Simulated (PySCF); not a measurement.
# AsH3 (SMILES [AsH3]): M06-2X/cc-pVTZ

What is the vertical singlet–triplet gap of AsH3 at M06-2X/cc-pVTZ? Input form: a Python script.

The results are computed with PySCF 2.14.0.

1 further run of the same task is left out (set aside as unsound or not needed). Runs told in other sessions of the task aren't counted.

**What was measured.**

From NIST CCCBDB, for the gas: dipole moment 0.2 D.

The results are compared with them further down.

## 1. Starting point

AsH3 has 4 atoms, charge 0, and is taken as a singlet. SMILES: `[AsH3]`. The coordinates come from a PBE0-D4/def2-TZVP relaxation.

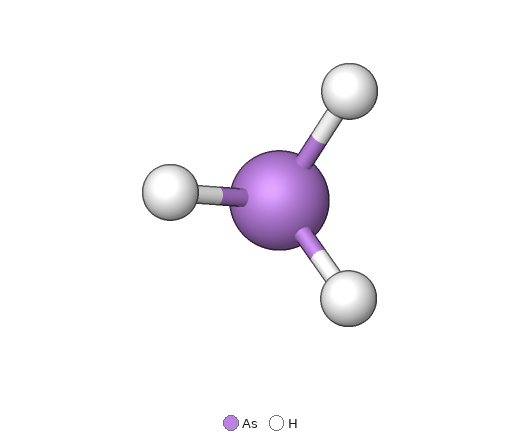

Viewed from a chosen angle; arsenic purple, hydrogen white.

## 2. A single-point energy at M06-2X/cc-pVTZ

Input file geometry.xyz:

```xyz
4
AsH3
As    -0.215800     0.487600    -0.346000
H      0.349900     0.630300     1.059400
H     -1.068000    -0.705500     0.061100
H      0.933900    -0.412500    -0.774500
```

Input file calc.py:

```python
# [AsH3]
from pyscf import gto, dft

mol = gto.Mole()
mol.atom = 'geometry.xyz'
mol.basis = 'cc-pvtz'
mol.verbose = 3
mol.spin = 0
mol.max_memory = 1860
mol.build()

calc0 = dft.RKS(mol, xc='m06-2x')
calc0.conv_tol = 1e-10
calc0.grids.level = 5
calc0.kernel()
if not calc0.converged:
    calc0 = calc0.newton().run(calc0.mo_coeff, calc0.mo_occ)

etot = calc0.e_tot
print('Final energy', etot)
```

The run is started by

```sh
$ OMP_NUM_THREADS=1 python calc.py
```

Output:

```text
converged SCF energy = -2237.70380125504
Final energy -2237.703801255043
```

Run time: 13 s. Hardware: 1 thread of Arm Neoverse V2, shared host; peak memory 0.46 GiB.

## 3. The triplet

Input file calc.py:

```python
from pyscf import gto, dft

mol = gto.Mole()
mol.atom = [
    ('As', (-0.215800, 0.487600, -0.346000)),
    ('H', (0.349900, 0.630300, 1.059400)),
    ('H', (-1.068000, -0.705500, 0.061100)),
    ('H', (0.933900, -0.412500, -0.774500)),
]
mol.max_memory = 1860
mol.basis = 'cc-pvtz'
mol.verbose = 4
mol.spin = 2
mol.build()

calc0 = dft.UKS(mol, xc='m06-2x')
calc0.conv_tol = 1e-10
calc0.grids.level = 5
calc0.kernel()
if not calc0.converged:
    calc0 = calc0.newton().run(calc0.mo_coeff, calc0.mo_occ)

e_tot = calc0.e_tot
print('E(%s) = %.9f' % ('M06-2X', e_tot))
```

The run is started by

```sh
$ OMP_NUM_THREADS=1 python calc.py
```

Output:

```text
PySCF version 2.14.0

[INPUT] num. atoms = 4
[INPUT] num. electrons = 36
[INPUT] charge = 0
[INPUT] spin (= nelec alpha-beta = 2S) = 2
[INPUT] symmetry False subgroup None
[INPUT] Mole.unit = angstrom
[INPUT] Symbol           X                Y                Z      unit          X                Y                Z       unit  Magmom
[INPUT]  1 As    -0.215800000000   0.487600000000  -0.346000000000 AA   -0.407802897681   0.921430458338  -0.653845239100 Bohr   0.0
[INPUT]  2 H      0.349900000000   0.630300000000   1.059400000000 AA    0.661215170985   1.191094376313   2.001975856364 Bohr   0.0
[INPUT]  3 H     -1.068000000000  -0.705500000000   0.061100000000 AA   -2.018227501035  -1.333201780881   0.115462266211 Bohr   0.0
[INPUT]  4 H      0.933900000000  -0.412500000000  -0.774500000000 AA    1.764815227731  -0.779512026383  -1.463592883476 Bohr   0.0

nuclear repulsion = 35.1531779532257
number of shells = 28
number of NR pGTOs = 159
number of NR cGTOs = 85
basis = cc-pvtz
ecp = {}

******** <class 'pyscf.dft.uks.UKS'> ********
method = UKS
initial guess = minao
damping factor = 0
level_shift factor = 0
DIIS = <class 'pyscf.scf.diis.CDIIS'>
diis_start_cycle = 1
diis_space = 8
diis_damp = 0
SCF conv_tol = 1e-10
SCF conv_tol_grad = None
SCF max_cycles = 50
direct_scf = True
direct_scf_tol = 1e-13
number electrons alpha = 19  beta = 17
XC library pyscf.dft.libxc version 7.0.0
    S. Lehtola, C. Steigemann, M. J.T. Oliveira, and M. A.L. Marques.,  SoftwareX 7, 1–5 (2018)
XC functionals = m06-2x
    Y. Zhao and D. G. Truhlar.,  Theor. Chem. Acc. 120, 215 (2008)
    Y. Zhao and D. G. Truhlar.,  Theor. Chem. Acc. 120, 215 (2008)
radial grids:
    Treutler-Ahlrichs [JCP 102, 346 (1995); DOI:10.1063/1.469408] (M4) radial grids

becke partition: Becke, JCP 88, 2547 (1988); DOI:10.1063/1.454033
pruning grids: <function nwchem_prune>
grids dens level: 5
symmetrized grids: False
atomic radii adjust function: <function treutler_atomic_radii_adjust>
small_rho_cutoff = 0
Set gradient conv threshold to 1e-05
tot grids = 115360
init E= -2236.79477178885

[... the frontier-level lines of each cycle are left out ...]



cycle= 1 E= -2237.47481146706  delta_E= -0.68  |g|= 0.158  |ddm|= 3.12


cycle= 2 E= -2237.48673028895  delta_E= -0.0119  |g|= 0.101  |ddm|= 0.71


cycle= 3 E= -2237.4896190525  delta_E= -0.00289  |g|= 0.0167  |ddm|= 0.0741


cycle= 4 E= -2237.4899554227  delta_E= -0.000336  |g|= 0.00471  |ddm|= 0.087


cycle= 5 E= -2237.49002405479  delta_E= -6.86e-05  |g|= 0.00225  |ddm|= 0.034


cycle= 6 E= -2237.49004244314  delta_E= -1.84e-05  |g|= 0.00112  |ddm|= 0.0189


cycle= 7 E= -2237.49004874655  delta_E= -6.3e-06  |g|= 0.000499  |ddm|= 0.0155


cycle= 8 E= -2237.49005076887  delta_E= -2.02e-06  |g|= 0.000258  |ddm|= 0.0146


cycle= 9 E= -2237.49005142814  delta_E= -6.59e-07  |g|= 0.000141  |ddm|= 0.0108


cycle= 10 E= -2237.4900516757  delta_E= -2.48e-07  |g|= 6.72e-05  |ddm|= 0.00814


cycle= 11 E= -2237.49005173628  delta_E= -6.06e-08  |g|= 2.4e-05  |ddm|= 0.00517


cycle= 12 E= -2237.49005174003  delta_E= -3.75e-09  |g|= 9.97e-06  |ddm|= 0.00124


cycle= 13 E= -2237.49005174038  delta_E= -3.44e-10  |g|= 4.36e-06  |ddm|= 0.000302


cycle= 14 E= -2237.49005174048  delta_E= -1.06e-10  |g|= 2.85e-06  |ddm|= 0.000133


cycle= 15 E= -2237.49005174058  delta_E= -9.41e-11  |g|= 2.6e-06  |ddm|= 7.63e-05


Extra cycle  E= -2237.49005174065  delta_E= -7.69e-11  |g|= 2.57e-06  |ddm|= 5.18e-05
converged SCF energy = -2237.49005174065  <S^2> = 2.0061824  2S+1 = 3.0041188
E(M06-2X) = -2237.490051741
```

Run time: 37 s. Hardware: 1 thread of Arm Neoverse V2, shared host; peak memory 0.45 GiB.

## 4. What came out

At M06-2X/cc-pVTZ:

```
                                        quantity           value
                           singlet: total energy  -2237.70380 Eh
                          singlet: dipole moment          0.38 D
                            singlet: HOMO energy        -8.92 eV
                            singlet: LUMO energy         1.37 eV
                          singlet: HOMO–LUMO gap        10.28 eV
                           triplet: total energy  -2237.49005 Eh
                          triplet: dipole moment          0.30 D
     triplet: HOMO energy (highest over α and β)        -3.00 eV
                                   triplet: ⟨S²⟩           2.006
vertical energy of the triplet above the singlet        5.816 eV
```

At this shape the triplet lies 5.82 eV (561 kJ/mol) above the singlet. At M06-2X/cc-pVTZ: Experiment gives 0.20 D for the dipole moment (NIST CCCBDB), so the computed value is 0.18 D (89 %) too high. Mulliken charges (triplet) run from -0.08 on H2 to +0.07 on As1.
